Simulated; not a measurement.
Geometry relaxation of Si9O16 (part 1 of 2)

System: Si9O16 (defect cell, 25 atoms in the cell).
Method: DFT PBE, scalar-relativistic, plane waves, PAW, PAW set soft_1, no spin polarisation.

The structure derives from an entry of the Crystallography Open Database. It belongs to a series of runs on one base structure; here: end point B relaxed.

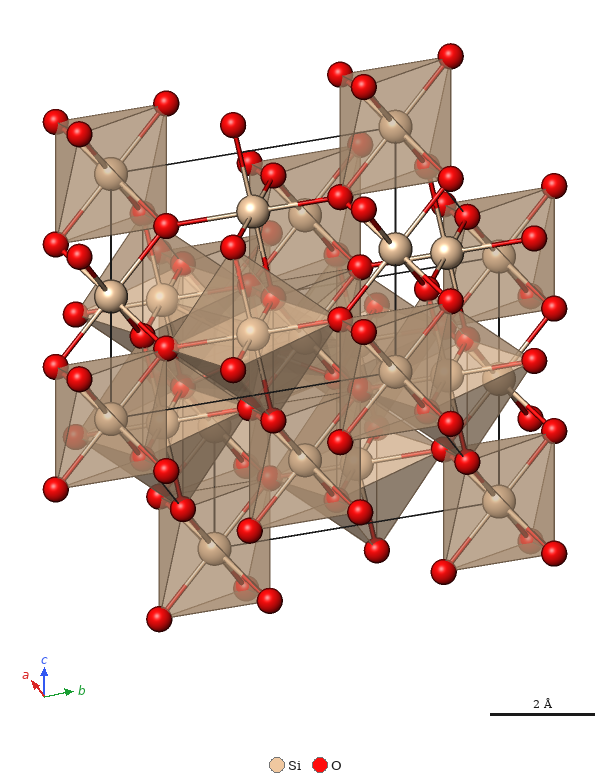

Figure 1. The structure as given in the input (polyhedral view of the cell of the calculation, seen at an oblique angle; polyhedra are completed across the faces of the cell).

## The input
```yaml
crystal:
  lattice:
    - [-4.118, -4.118, 0.0]
    - [4.118, -4.118, 0.0]
    - [0.0, 0.0, 5.298]
  atoms:
    - { symbol: Si, position: [0.5, 0.5, 0.0] }
    - { symbol: Si, position: [0.0, 0.5, 0.25] }
    - { symbol: O, position: [0.1942, 0.5, 0.0] }
    - { symbol: O, position: [0.0, 0.1942, 0.25] }
    - { symbol: O, position: [0.8058, 0.5, 0.0] }
    - { symbol: O, position: [0.0, 0.8058, 0.25] }
    - { symbol: Si, position: [0.5, 0.5, 0.5] }
    - { symbol: Si, position: [0.0, 0.5, 0.75] }
    - { symbol: O, position: [0.1942, 0.5, 0.5] }
    - { symbol: O, position: [0.0, 0.1942, 0.75] }
    - { symbol: O, position: [0.8058, 0.5, 0.5] }
    - { symbol: O, position: [0.0, 0.8058, 0.75] }
    - { symbol: Si, position: [0.0, 0.0, 0.0] }
    - { symbol: Si, position: [0.5, 0.0, 0.25] }
    - { symbol: O, position: [0.6942, 0.0, 0.0] }
    - { symbol: O, position: [0.5, 0.6942, 0.25] }
    - { symbol: O, position: [0.3058, 0.0, 0.0] }
    - { symbol: O, position: [0.5, 0.3058, 0.25] }
    - { symbol: Si, position: [0.0, 0.0, 0.5] }
    - { symbol: Si, position: [0.5, 0.0, 0.75] }
    - { symbol: O, position: [0.6942, 0.0, 0.5] }
    - { symbol: O, position: [0.5, 0.6942, 0.75] }
    - { symbol: O, position: [0.3058, 0.0, 0.5] }
    - { symbol: O, position: [0.5, 0.3058, 0.75] }
    - { symbol: Si, position: [0.25089577, 0.26062261, 0.6271016] }
basis:
  ecutwfc: 420.0
kpoints:
  mp_grid: { grid: [3, 3, 3] }
hamiltonian:
  xc: pbe
  pseudopotentials: { kind: paw, paw: { folder: soft_1 } }
scf:
  occupations: { method: fermi_dirac, width: 0.05 }
  lower_state_search: "off"
relax:
  f_tol: 0.03
  max_steps: 60
  adjacent_minimum: "off"
```

Launch command:
```bash
dft run input.yaml --threads 2 --pin off --max-ram 5120MiB --backend cpu --events-out ev --progress --plain --runs-dir out
```

## Log
```
Engine: dft, aarch64-unknown-linux-gnu
Pseudopotentials: kind: paw
Pseudopotential: Si, paw, valence charge 4, recommended cutoff 420 eV (normal), [file]
Pseudopotential: O, paw, valence charge 6, recommended cutoff 420 eV (normal), [file]
Functional definition: PBE
  parameter kappa = 0.804
  parameter beta = 0.06672455060314922
  exchange = pbe_x(kappa = kappa, mu = beta*pi^2/3)
  correlation = pbe_c(beta = beta)
Crystal: 25 atoms, lattice volume = 179.686 Å³
Basis set: ecut = 420 eV, 3501 PW (Γ), exchange–correlation on 80×80×72 points (8 copies of the dense FFT grid, shifted against one another)
Bands: 91, of which v1, the nominal top of the filled ones, is band 66 counted from 1 (65 counted from 0)
Symmetry: 1 space group operations
Space group: P1 (ITA 1), of the structure as read, at distance tolerance 5.6e-5 Å
k-points: 14 of 27 (time reversal used)
Non-local potential: Si, projectors of the file, l = 0: 2, l = 1: 2, l = 2: 1
Non-local potential: O, projectors of the file, l = 0: 2, l = 1: 2, l = 2: 1
PAW form: soft (Blöchl's): semilocal exchange-correlation on the pseudo side does not see the compensation charge
PAW one-centre angular grid: Si, 110 points (default); XC on 64 Gauss nodes
PAW one-centre angular grid: O, 110 points (default); XC on 64 Gauss nodes
Initial density: superposition of atomic densities (chi_scale 0.1, normalization cell, long waves kept (reshape's long-wave potential 0.18 eV rms))
Initial wavefunctions: pseudopotential atomic-orbital guess
Functional: x = pbe(κ = 0.804, μ = 0.2195149727645171), c = pbe(β = 0.06672455060314922)
SCF iter   1: F=—  HF=-14805.914783 eV  |F-HF|=—  |Δ(HF+E_count)|=         —  Δρ=1.57e-1  dr2=3.99e1  ethr=3.10e-3  ⟨swp⟩=7.2  Hψ=6446  notcnv=0  defer=157
preconditioner: auto → Kerker (q_TF=auto, 2.592 Å⁻¹)  [metal: Δε(μ)=0.107 eV  Ē_g=19.768 eV  σ=0.050 eV  W_gap=0.45  n_scr=48 (ndim 8)  ℏωp=31.8 eV  f_vac=0.000  D(μ)=3.81/eV (n_scr^D=26)]
SCF iter   2: F=—  HF=-14796.763894 eV  |F-HF|=—  |Δ(HF+E_count)|=    9.15e0  Δρ=5.74e-2  dr2=6.56e0  ethr=3.10e-3  ⟨swp⟩=3.2  Hψ=2670  notcnv=0  defer=210
SCF iter   3: F=—  HF=-14795.630421 eV  |F-HF|=—  |Δ(HF+E_count)|=    1.13e0  Δρ=2.57e-2  dr2=1.48e0  ethr=3.10e-3  ⟨swp⟩=3.9  Hψ=2140  notcnv=0  defer=210
SCF iter   4: F=—  HF=-14795.432441 eV  |F-HF|=—  |Δ(HF+E_count)|=   1.98e-1  Δρ=9.71e-3  dr2=2.44e-1  ethr=1.12e-3  ⟨swp⟩=3.1  Hψ=1816  notcnv=0  defer=210
SCF iter   5: F=—  HF=-14795.401613 eV  |F-HF|=—  |Δ(HF+E_count)|=   3.08e-2  Δρ=3.59e-3  dr2=5.48e-2  ethr=1.85e-4  ⟨swp⟩=3.0  Hψ=1971  notcnv=0  defer=210
SCF iter   6: F=—  HF=-14795.393082 eV  |F-HF|=—  |Δ(HF+E_count)|=   8.53e-3  Δρ=2.75e-3  dr2=2.16e-2  ethr=4.15e-5  ⟨swp⟩=2.9  Hψ=2064  notcnv=0  defer=210
SCF iter   7: F=—  HF=-14795.389158 eV  |F-HF|=—  |Δ(HF+E_count)|=   3.92e-3  Δρ=1.02e-3  dr2=3.38e-3  ethr=1.63e-5  ⟨swp⟩=1.9  Hψ=1377  notcnv=0  defer=210
SCF iter   8: F=—  HF=-14795.388779 eV  |F-HF|=—  |Δ(HF+E_count)|=   3.78e-4  Δρ=4.18e-4  dr2=5.05e-4  ethr=2.56e-6  ⟨swp⟩=3.0  Hψ=1771  notcnv=0  defer=210
SCF iter   9: F=—  HF=-14795.388736 eV  |F-HF|=—  |Δ(HF+E_count)|=   4.38e-5  Δρ=1.91e-4  dr2=1.17e-4  ethr=3.83e-7  ⟨swp⟩=2.1  Hψ=1651  notcnv=0  defer=210
SCF iter  10: F=-14795.388716 eV  HF=-14795.388725 eV  |F-HF|=9.79e-6  |Δ(HF+E_count)|=   1.04e-5  Δρ=8.79e-5  dr2=1.78e-5  ethr=1.70e-8  ⟨swp⟩=3.1  Hψ=4814  notcnv=0
SCF 1 converged in 10 iterations: F = -14795.388716 eV  dr2 = 1.78e-5
  greatest PAW one-centre occupation: 0.884 electrons in one spin orbital (limit 2), on the O atom at site 8 (counted from 0), in its partial waves of l = 0
relax step   1: F+E_penalty+E_count = -14795.38871552 eV  Δ(F+E_penalty+E_count) = +0.000e0 eV  max|allowed force component| = 7.035e0 eV/Å  Δτ_max = 0.0000 Å  (10 SCF iters, dr2 threshold 2.25e-5 eV, accepted)
Initial density: handed on by an earlier stage of this run
Initial wavefunctions: those handed on with the density
iter 1 solved again at ethr=1.40e-4 eV; its pass at ethr=3.10e-3 eV (dr2=1.84e-1 eV) is discarded
SCF iter   1: F=—  HF=-14798.242427 eV  |F-HF|=—  |Δ(HF+E_count)|=         —  Δρ=1.25e-2  dr2=1.85e-1  ethr=1.40e-4  ⟨swp⟩=1.9  Hψ=5548  notcnv=0  defer=210
preconditioner: auto → Kerker (q_TF=auto, 2.592 Å⁻¹)  [metal: Δε(μ)=0.028 eV  Ē_g=19.010 eV  σ=0.050 eV  W_gap=0.14  n_scr=48 (ndim 8)  ℏωp=31.8 eV  f_vac=0.000  D(μ)=11.99/eV (n_scr^D=136)]
SCF iter   2: F=—  HF=-14798.214578 eV  |F-HF|=—  |Δ(HF+E_count)|=   2.78e-2  Δρ=6.64e-3  dr2=5.91e-2  ethr=1.40e-4  ⟨swp⟩=2.6  Hψ=1631  notcnv=0  defer=210
SCF iter   3: F=—  HF=-14798.205895 eV  |F-HF|=—  |Δ(HF+E_count)|=   8.68e-3  Δρ=3.56e-3  dr2=3.35e-2  ethr=4.48e-5  ⟨swp⟩=3.0  Hψ=1958  notcnv=0  defer=210
SCF iter   4: F=—  HF=-14798.202801 eV  |F-HF|=—  |Δ(HF+E_count)|=   3.09e-3  Δρ=1.72e-3  dr2=9.07e-3  ethr=2.54e-5  ⟨swp⟩=2.0  Hψ=1090  notcnv=0  defer=210
SCF iter   5: F=—  HF=-14798.201834 eV  |F-HF|=—  |Δ(HF+E_count)|=   9.67e-4  Δρ=5.91e-4  dr2=1.30e-3  ethr=6.87e-6  ⟨swp⟩=1.1  Hψ=1245  notcnv=0  defer=210
SCF iter   6: F=—  HF=-14798.201557 eV  |F-HF|=—  |Δ(HF+E_count)|=   2.77e-4  Δρ=2.50e-4  dr2=1.99e-4  ethr=9.86e-7  ⟨swp⟩=2.4  Hψ=1706  notcnv=0  defer=210
SCF iter   7: F=—  HF=-14798.201521 eV  |F-HF|=—  |Δ(HF+E_count)|=   3.59e-5  Δρ=1.15e-4  dr2=3.33e-5  ethr=7.58e-8  ⟨swp⟩=3.0  Hψ=4524  notcnv=0
SCF iter   8: F=-14798.201515 eV  HF=-14798.201518 eV  |F-HF|=3.12e-6  |Δ(HF+E_count)|=   2.94e-6  Δρ=5.34e-5  dr2=5.85e-6  ethr=2.52e-8  ⟨swp⟩=4.0  Hψ=3420  notcnv=0
SCF 2 converged in 8 iterations: F = -14798.201515 eV  dr2 = 5.85e-6
  greatest PAW one-centre occupation: 0.885 electrons in one spin orbital (limit 2), on the O atom at site 8 (counted from 0), in its partial waves of l = 0
relax step   2: F+E_penalty+E_count = -14798.20151466 eV  Δ(F+E_penalty+E_count) = -2.813e0 eV  max|allowed force component| = 6.026e0 eV/Å  Δτ_max = 0.0616 Å  (8 SCF iters, dr2 threshold 1.00e-4 eV, accepted)
iter 1 solved again at ethr=1.03e-3 eV; its pass at ethr=3.10e-3 eV (dr2=1.36e0 eV) is discarded
SCF iter   1: F=—  HF=-14803.401619 eV  |F-HF|=—  |Δ(HF+E_count)|=         —  Δρ=3.08e-2  dr2=1.36e0  ethr=1.03e-3  ⟨swp⟩=1.0  Hψ=5857  notcnv=0  defer=198
preconditioner: auto → Kerker (q_TF=auto, 2.592 Å⁻¹)  [metal: Δε(μ)=0.011 eV  Ē_g=18.778 eV  σ=0.050 eV  W_gap=0.05  n_scr=48 (ndim 8)  ℏωp=31.8 eV  f_vac=0.000  D(μ)=10.55/eV (n_scr^D=96)]
SCF iter   2: F=—  HF=-14803.087501 eV  |F-HF|=—  |Δ(HF+E_count)|=   3.14e-1  Δρ=1.50e-2  dr2=3.04e-1  ethr=1.03e-3  ⟨swp⟩=2.2  Hψ=1580  notcnv=0  defer=198
SCF iter   3: F=—  HF=-14803.009245 eV  |F-HF|=—  |Δ(HF+E_count)|=   7.83e-2  Δρ=5.35e-3  dr2=6.17e-2  ethr=2.31e-4  ⟨swp⟩=2.4  Hψ=1818  notcnv=0  defer=210
SCF iter   4: F=—  HF=-14802.998375 eV  |F-HF|=—  |Δ(HF+E_count)|=   1.09e-2  Δρ=2.26e-3  dr2=1.23e-2  ethr=4.67e-5  ⟨swp⟩=2.6  Hψ=1941  notcnv=0  defer=210
SCF iter   5: F=—  HF=-14802.996474 eV  |F-HF|=—  |Δ(HF+E_count)|=   1.90e-3  Δρ=1.01e-3  dr2=3.18e-3  ethr=9.33e-6  ⟨swp⟩=2.2  Hψ=1488  notcnv=0  defer=210
[...]
  greatest PAW one-centre occupation: 0.879 electrons in one spin orbital (limit 2), on the O atom at site 8 (counted from 0), in its partial waves of l = 0
relax step   3: F+E_penalty+E_count = -14802.99568507 eV  Δ(F+E_penalty+E_count) = -4.794e0 eV  max|allowed force component| = 1.939e0 eV/Å  Δτ_max = 0.1994 Å  (8 SCF iters, dr2 threshold 1.00e-4 eV, accepted)
preconditioner: auto → Kerker (q_TF=auto, 2.592 Å⁻¹)  [metal: Δε(μ)=0.019 eV  Ē_g=18.551 eV  σ=0.050 eV  W_gap=0.10  n_scr=48 (ndim 8)  ℏωp=31.8 eV  f_vac=0.000  D(μ)=8.82/eV (n_scr^D=80)]
  greatest PAW one-centre occupation: 0.878 electrons in one spin orbital (limit 2), on the O atom at site 8 (counted from 0), in its partial waves of l = 0
relax step   4: F+E_penalty+E_count = -14803.62324708 eV  Δ(F+E_penalty+E_count) = -6.276e-1 eV  max|allowed force component| = 1.610e0 eV/Å  Δτ_max = 0.1416 Å  (8 SCF iters, dr2 threshold 1.00e-4 eV, accepted)
preconditioner: auto → Resta (q_TF=auto, 2.592 Å⁻¹)  ε∞=4.0  [insulator: Δε(μ)=1.020 eV  Ē_g=18.508 eV  σ=0.050 eV  W_gap=1.00  n_scr=48 (ndim 8)  ℏωp=31.8 eV  f_vac=0.000  D(μ)=0.00/eV (n_scr^D=0)  ε∞_Penn≈4.0]
  greatest PAW one-centre occupation: 0.878 electrons in one spin orbital (limit 2), on the O atom at site 9 (counted from 0), in its partial waves of l = 0
relax step   5: F+E_penalty+E_count = -14804.23805187 eV  Δ(F+E_penalty+E_count) = -6.148e-1 eV  max|allowed force component| = 1.785e0 eV/Å  Δτ_max = 0.2000 Å  (8 SCF iters, dr2 threshold 1.00e-4 eV, accepted)
preconditioner: auto → Resta (q_TF=auto, 2.592 Å⁻¹)  ε∞=3.9  [insulator: Δε(μ)=0.307 eV  Ē_g=18.532 eV  σ=0.050 eV  W_gap=0.90  n_scr=48 (ndim 8)  ℏωp=31.8 eV  f_vac=0.000  D(μ)=1.00/eV (n_scr^D=0)  ε∞_Penn≈3.9]
relax step   6: F+E_penalty+E_count = -14804.75151704 eV  Δ(F+E_penalty+E_count) = -5.135e-1 eV  max|allowed force component| = 1.599e0 eV/Å  Δτ_max = 0.0678 Å  (6 SCF iters, dr2 threshold 1.00e-4 eV, accepted)
preconditioner: auto → Resta (q_TF=auto, 2.592 Å⁻¹)  ε∞=3.9  [insulator: Δε(μ)=1.725 eV  Ē_g=18.607 eV  σ=0.050 eV  W_gap=1.00  n_scr=48 (ndim 8)  ℏωp=31.8 eV  f_vac=0.000  D(μ)=0.00/eV (n_scr^D=0)  ε∞_Penn≈3.9]
  greatest PAW one-centre occupation: 0.880 electrons in one spin orbital (limit 2), on the O atom at site 8 (counted from 0), in its partial waves of l = 0
relax step   7: F+E_penalty+E_count = -14805.64814597 eV  Δ(F+E_penalty+E_count) = -8.966e-1 eV  max|allowed force component| = 1.691e0 eV/Å  Δτ_max = 0.2000 Å  (7 SCF iters, dr2 threshold 1.00e-4 eV, accepted)
preconditioner: auto → Resta (q_TF=auto, 2.592 Å⁻¹)  ε∞=3.9  [insulator: Δε(μ)=2.070 eV  Ē_g=18.656 eV  σ=0.050 eV  W_gap=1.00  n_scr=48 (ndim 8)  ℏωp=31.8 eV  f_vac=0.000  D(μ)=0.00/eV (n_scr^D=0)  ε∞_Penn≈3.9]
  greatest PAW one-centre occupation: 0.881 electrons in one spin orbital (limit 2), on the O atom at site 8 (counted from 0), in its partial waves of l = 0
relax step   8: F+E_penalty+E_count = -14805.85178291 eV  Δ(F+E_penalty+E_count) = -2.036e-1 eV  max|allowed force component| = 2.420e0 eV/Å  Δτ_max = 0.1949 Å  (6 SCF iters, dr2 threshold 1.00e-4 eV, accepted)
preconditioner: auto → Resta (q_TF=auto, 2.592 Å⁻¹)  ε∞=3.9  [insulator: Δε(μ)=1.732 eV  Ē_g=18.674 eV  σ=0.050 eV  W_gap=1.00  n_scr=48 (ndim 8)  ℏωp=31.8 eV  f_vac=0.000  D(μ)=0.00/eV (n_scr^D=0)  ε∞_Penn≈3.9]
relax step   9: F+E_penalty+E_count = -14806.23234030 eV  Δ(F+E_penalty+E_count) = -3.806e-1 eV  max|allowed force component| = 9.766e-1 eV/Å  Δτ_max = 0.0768 Å  (5 SCF iters, dr2 threshold 1.00e-4 eV, accepted)
preconditioner: auto → Resta (q_TF=auto, 2.592 Å⁻¹)  ε∞=3.9  [insulator: Δε(μ)=2.320 eV  Ē_g=18.630 eV  σ=0.050 eV  W_gap=1.00  n_scr=48 (ndim 8)  ℏωp=31.8 eV  f_vac=0.000  D(μ)=0.00/eV (n_scr^D=0)  ε∞_Penn≈3.9]
relax step  10: F+E_penalty+E_count = -14806.35479275 eV  Δ(F+E_penalty+E_count) = -1.225e-1 eV  max|allowed force component| = 1.186e0 eV/Å  Δτ_max = 0.2000 Å  (6 SCF iters, dr2 threshold 1.00e-4 eV, accepted)
preconditioner: auto → Resta (q_TF=auto, 2.592 Å⁻¹)  ε∞=3.9  [insulator: Δε(μ)=1.984 eV  Ē_g=18.682 eV  σ=0.050 eV  W_gap=1.00  n_scr=48 (ndim 8)  ℏωp=31.8 eV  f_vac=0.000  D(μ)=0.00/eV (n_scr^D=0)  ε∞_Penn≈3.9]
relax step  11: F+E_penalty+E_count = -14806.49913791 eV  Δ(F+E_penalty+E_count) = -1.443e-1 eV  max|allowed force component| = 3.513e-1 eV/Å  Δτ_max = 0.0660 Å  (6 SCF iters, dr2 threshold 1.00e-4 eV, accepted)
preconditioner: auto → Resta (q_TF=auto, 2.592 Å⁻¹)  ε∞=3.9  [insulator: Δε(μ)=2.161 eV  Ē_g=18.714 eV  σ=0.050 eV  W_gap=1.00  n_scr=48 (ndim 8)  ℏωp=31.8 eV  f_vac=0.000  D(μ)=0.00/eV (n_scr^D=0)  ε∞_Penn≈3.9]
relax step  12: F+E_penalty+E_count = -14806.51921816 eV  Δ(F+E_penalty+E_count) = -2.008e-2 eV  max|allowed force component| = 6.155e-1 eV/Å  Δτ_max = 0.1580 Å  (6 SCF iters, dr2 threshold 1.08e-5 eV, accepted)
preconditioner: auto → Resta (q_TF=auto, 2.592 Å⁻¹)  ε∞=3.9  [insulator: Δε(μ)=2.043 eV  Ē_g=18.707 eV  σ=0.050 eV  W_gap=1.00  n_scr=48 (ndim 8)  ℏωp=31.8 eV  f_vac=0.000  D(μ)=0.00/eV (n_scr^D=0)  ε∞_Penn≈3.9]
relax step  13: F+E_penalty+E_count = -14806.59903419 eV  Δ(F+E_penalty+E_count) = -7.982e-2 eV  max|allowed force component| = 4.045e-1 eV/Å  Δτ_max = 0.0262 Å  (5 SCF iters, dr2 threshold 3.32e-5 eV, accepted)
preconditioner: auto → Resta (q_TF=auto, 2.592 Å⁻¹)  ε∞=3.9  [insulator: Δε(μ)=2.646 eV  Ē_g=18.694 eV  σ=0.050 eV  W_gap=1.00  n_scr=48 (ndim 8)  ℏωp=31.8 eV  f_vac=0.000  D(μ)=0.00/eV (n_scr^D=0)  ε∞_Penn≈3.9]
relax step  14: F+E_penalty+E_count = -14806.90024978 eV  Δ(F+E_penalty+E_count) = -3.012e-1 eV  max|allowed force component| = 1.272e0 eV/Å  Δτ_max = 0.2000 Å  (6 SCF iters, dr2 threshold 7.07e-5 eV, accepted)
preconditioner: auto → Resta (q_TF=auto, 2.592 Å⁻¹)  ε∞=3.9  [insulator: Δε(μ)=2.432 eV  Ē_g=18.659 eV  σ=0.050 eV  W_gap=1.00  n_scr=48 (ndim 8)  ℏωp=31.8 eV  f_vac=0.000  D(μ)=0.00/eV (n_scr^D=0)  ε∞_Penn≈3.9]
  greatest PAW one-centre occupation: 0.883 electrons in one spin orbital (limit 2), on the O atom at site 8 (counted from 0), in its partial waves of l = 0
relax step  15: F+E_penalty+E_count = -14806.95458201 eV  Δ(F+E_penalty+E_count) = -5.433e-2 eV  max|allowed force component| = 1.803e0 eV/Å  Δτ_max = 0.1913 Å  (6 SCF iters, dr2 threshold 1.00e-4 eV, accepted)
preconditioner: auto → Resta (q_TF=auto, 2.592 Å⁻¹)  ε∞=3.9  [insulator: Δε(μ)=2.643 eV  Ē_g=18.697 eV  σ=0.050 eV  W_gap=1.00  n_scr=48 (ndim 8)  ℏωp=31.8 eV  f_vac=0.000  D(μ)=0.00/eV (n_scr^D=0)  ε∞_Penn≈3.9]
relax step  16: F+E_penalty+E_count = -14807.25821704 eV  Δ(F+E_penalty+E_count) = -3.036e-1 eV  max|allowed force component| = 9.127e-1 eV/Å  Δτ_max = 0.2000 Å  (6 SCF iters, dr2 threshold 1.00e-4 eV, accepted)
preconditioner: auto → Resta (q_TF=auto, 2.592 Å⁻¹)  ε∞=3.9  [insulator: Δε(μ)=2.636 eV  Ē_g=18.697 eV  σ=0.050 eV  W_gap=1.00  n_scr=48 (ndim 8)  ℏωp=31.8 eV  f_vac=0.000  D(μ)=0.00/eV (n_scr^D=0)  ε∞_Penn≈3.9]
relax step  17: F+E_penalty+E_count = -14807.34315760 eV  Δ(F+E_penalty+E_count) = -8.494e-2 eV  max|allowed force component| = 6.429e-1 eV/Å  Δτ_max = 0.0435 Å  (5 SCF iters, dr2 threshold 1.00e-4 eV, accepted)
preconditioner: auto → Resta (q_TF=auto, 2.592 Å⁻¹)  ε∞=3.9  [insulator: Δε(μ)=2.904 eV  Ē_g=18.738 eV  σ=0.050 eV  W_gap=1.00  n_scr=48 (ndim 8)  ℏωp=31.8 eV  f_vac=0.000  D(μ)=0.00/eV (n_scr^D=0)  ε∞_Penn≈3.9]
  greatest PAW one-centre occupation: 0.886 electrons in one spin orbital (limit 2), on the O atom at site 8 (counted from 0), in its partial waves of l = 0
relax step  18: F+E_penalty+E_count = -14807.43418788 eV  Δ(F+E_penalty+E_count) = -9.103e-2 eV  max|allowed force component| = 8.345e-1 eV/Å  Δτ_max = 0.2000 Å  (6 SCF iters, dr2 threshold 1.00e-4 eV, accepted)
preconditioner: auto → Resta (q_TF=auto, 2.592 Å⁻¹)  ε∞=3.9  [insulator: Δε(μ)=2.901 eV  Ē_g=18.735 eV  σ=0.050 eV  W_gap=1.00  n_scr=48 (ndim 8)  ℏωp=31.8 eV  f_vac=0.000  D(μ)=0.00/eV (n_scr^D=0)  ε∞_Penn≈3.9]
relax step  19: F+E_penalty+E_count = -14807.49358717 eV  Δ(F+E_penalty+E_count) = -5.940e-2 eV  max|allowed force component| = 7.239e-1 eV/Å  Δτ_max = 0.0367 Å  (5 SCF iters, dr2 threshold 1.00e-4 eV, accepted)
preconditioner: auto → Resta (q_TF=auto, 2.592 Å⁻¹)  ε∞=3.9  [insulator: Δε(μ)=3.073 eV  Ē_g=18.660 eV  σ=0.050 eV  W_gap=1.00  n_scr=48 (ndim 8)  ℏωp=31.8 eV  f_vac=0.000  D(μ)=0.00/eV (n_scr^D=0)  ε∞_Penn≈3.9]
  greatest PAW one-centre occupation: 0.888 electrons in one spin orbital (limit 2), on the O atom at site 8 (counted from 0), in its partial waves of l = 0
```

Cost: the PBE relaxation behind this (25 atoms in its input) took 3.7 min of wall time on 2 threads of Arm Neoverse V2, with a peak memory of 0.54 GiB. The host was shared with other jobs. The program was a development build.
